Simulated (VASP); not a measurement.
# LaBi: structure and properties in VASP, part 2 of 2

How well does r2SCAN reproduce what experiment finds for LaBi? The cell is relaxed first, and properties follow on it. The start is a cell from a database of measured crystal structures.

VASP 6.6.1, plane waves and PAW; the level of theory is named at each step.

So far. Step 13 (Volume scan with r2SCAN (run 6)): The run ends at a pressure of -1.82 GPa. Step 14 (Volume scan with r2SCAN (run 7)): The pressure falls from -1.82 to -2.61 GPa. The parabola predicted -2.57 GPa, +0.04 GPa off.

The database entry behind the starting cell differs from later determinations by our own check (about 0.2 % short), so it need not match the best structure at ambient conditions.

### 15. Comparing the runs

Times are for 2 MPI ranks of AMD EPYC 7R43, shared host. The runs compared:

| no. | volume scale | energy above the lowest point (meV/atom) | pressure (GPa) | time | memory (GiB) |
| --- | --- | --- | --- | --- | --- |
| 1 | 0.94 | 24.5 | 3.674 | 47 s | 0.29 |
| 2 | 0.96 | 10.63 | 2.324 | 48 s | 0.3 |
| 3 | 0.98 | 2.66 | 1.113 | 45 s | 0.3 |
| 4 | 1 | 0 | 0.01795 | 51 s | 0.31 |
| 5 | 1.02 | 1.97 | -0.9406 | 48 s | 0.31 |
| 6 | 1.04 | 8.2 | -1.817 | 48 s | 0.31 |
| 7 | 1.06 | 18.23 | -2.606 | 47 s | 0.32 |

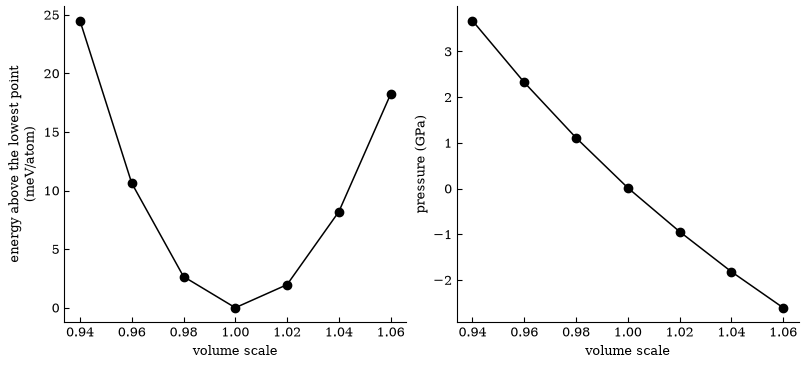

The series as plots.

### 16. Fit for r2SCAN

This step: Birch-Murnaghan fit, r2SCAN; plane waves and PAW (VASP 6.6.1).

No new run; the numbers come from the runs before.

Numbers from this step:

```
pressure derivative of the bulk modulus : 4.562
r.m.s. error of the fit                 : 1.42e-5 eV/atom
minimum inside the sampled range        : yes
bulk modulus                            : 50.93 GPa
equilibrium volume of the fit           : 36.89 Å³/atom
```

Energy above the fitted minimum against volume:

| volume (Å³/atom) | energy above the fitted minimum (eV/atom) |
| --- | --- |
| 34.64 | 0.0245 |
| 35.37 | 0.0107 |
| 36.11 | 0.00269 |
| 36.85 | 3.7e-5 |
| 37.58 | 0.00201 |
| 38.32 | 0.00824 |
| 39.06 | 0.0183 |

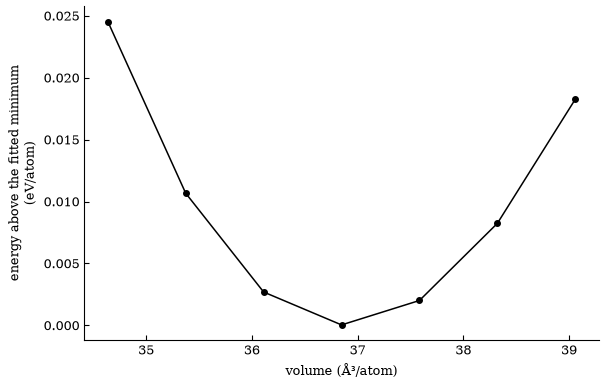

Energy above the fitted minimum against volume.

The fitted volume lies +0.11 % from the relaxed one. At a finite cutoff and mesh the minimum of the energy and the zero of the stress don't quite coincide, and the relaxation stops at a threshold.

### 17. Vibrations at Γ (r2SCAN)

This step: r2SCAN; plane waves and PAW (La, Bi_d) (VASP 6.6.1).

Zone-centre modes test whether the atoms sit at a minimum within this cell. IBRION = 6 takes the force constants from differences of forces between displaced cells, so the forces must be tight.

INCAR

```
SYSTEM = LaBi
PREC = Accurate
ENCUT = 400
EDIFF = 1E-08
NELM = 100
ISMEAR = 1
SIGMA = 0.2
LREAL = .FALSE.
ALGO = Normal
METAGGA = R2SCAN
LASPH = .TRUE.
NBANDS = 19
LORBIT = 11
LWAVE = .FALSE.
LCHARG = .FALSE.
KPAR = 2
IBRION = 6
NFREE = 2
POTIM = 0.015
ISIF = 2
NSW = 1
```

POSCAR

```
LaBi
1.0
    0.0000000000      3.3276522019      3.3276522019
    3.3276522019      0.0000000000      3.3276522019
    3.3276522019      3.3276522019      0.0000000000
La Bi
1 1
Direct
    0.0000000000      0.0000000000      0.0000000000
    0.5000000000      0.5000000000      0.5000000000
```

KPOINTS

```
Automatic mesh
0
Gamma
10 10 10
0 0 0
```

PAW data sets: La and Bi_d (PBE family, release 64).

Launch:

```
$ mpirun -np 2 vasp_std
```

It took 33 min on 2 MPI ranks of AMD EPYC 7R43, shared host; peak memory 0.6 GiB; 66 min of CPU time.

The last energy, forces, stress and levels in OUTCAR belong to the last displaced cell, not to the cell of POSCAR.

Numbers from this step:

```
irreducible k-points      : 47
pressure of the cell      : 0.01326 GPa
largest force of the cell : 0 eV/Å
```

Modes at Γ, with each element's share of the kinetic energy:

| mode | frequency (cm⁻¹) | symmetry | La % | Bi % |
| --- | --- | --- | --- | --- |
| 1 | -2.7 | acoustic | 37 | 63 |
| 2 | -2.7 | acoustic | 37 | 63 |
| 3 | -2.7 | acoustic | 37 | 63 |
| 4 | 101.8 | T1u | 63 | 37 |
| 5 | 101.8 | T1u | 63 | 37 |
| 6 | 101.8 | T1u | 63 | 37 |

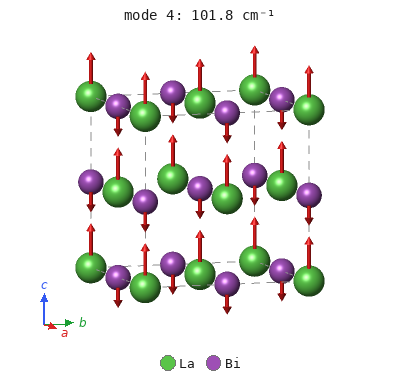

Displacement patterns of mode 4 at Γ; arrows are exaggerated. Some periodic images of atoms are drawn too.

The three acoustic modes lie within 2.7 cm⁻¹ of zero, and all others are real. By the characters of their eigenvectors the optical modes sort into (cm⁻¹) infrared active: T1u 102.

### 18. Results

| Quantity | Value |
| --- | --- |
| relaxed volume | 36.85 Å³/atom |
| relaxed conventional cell a, b, c | 6.655, 6.655, 6.655 Å |
| space group after relaxing, within 0.02 Å | Fm-3m (No. 225) |
| band gap | none, a metal |
| DOS at the Fermi level | 0.0297 states/eV/cell |
| bulk modulus from the fit | 50.9 GPa |
| volume from the fit | 36.9 Å³/atom |
| highest zone-centre mode | 102 cm⁻¹ |

With r2SCAN, LaBi relaxes to 36.85 Å³/atom in space group Fm-3m (held by the symmetry of the run), comes out as a metal and has a bulk modulus of 50.9 GPa. Against the listed cell the volume lies +4.2 %. Not obtained: band structure (r2SCAN + SOC), because the run did not converge. Bands along the symmetry lines (r2SCAN): Of the bands kept, 4 cross the Fermi level on this path. Vibrations at Γ (r2SCAN): The highest mode in this list at Γ, 101.8 cm⁻¹, has its largest share on La (63 % of the kinetic energy). Spin-orbit coupling is left out, and with elements this heavy it would split and shift bands near the Fermi level. The k-sampling is coarse for a metal, so the Fermi level, pressures and the shape of the cell carry errors. Modes at Γ alone can't show that the crystal is stable at other wave vectors. No search among competing phases was made, and a listed structure need not be the one stable at ambient conditions. All values are for a static lattice at zero temperature.

Calculation against experiment:

| quantity | measured | Birch-Murnaghan fit, r2SCAN |
| --- | --- | --- |
| bulk modulus (GPa) | 52 | 51 (-2.1 %) |

Measured values from arxiv:1607.03560 (2016).

Verdict: The bulk modulus is off by -2.1 %: good agreement. The grades are ours: good and fair within 5 and 12 % for the bulk modulus. For bulk modulus the calculation has a static lattice, without zero-point motion or thermal expansion.

[Lines on the potential files, build, host, timing and source positions are cut from VASP's logs without a mark.]

[Logs are printed without paths, hosts, clocks, repeated set-up lines and the standing remarks that a program may print on its own settings, such as how far it seeks lower states.]

[Hosts, paths, dates, database ids (printed as entryN), source tags and the programs' standing remarks are cut or masked in the printed files.]

[A measured line is paired with the nearest computed mode of its activity, which favours agreement.]

[In band tables of VASP the shares of atoms and orbitals are scaled to a sum of 1 inside the atoms' spheres.]
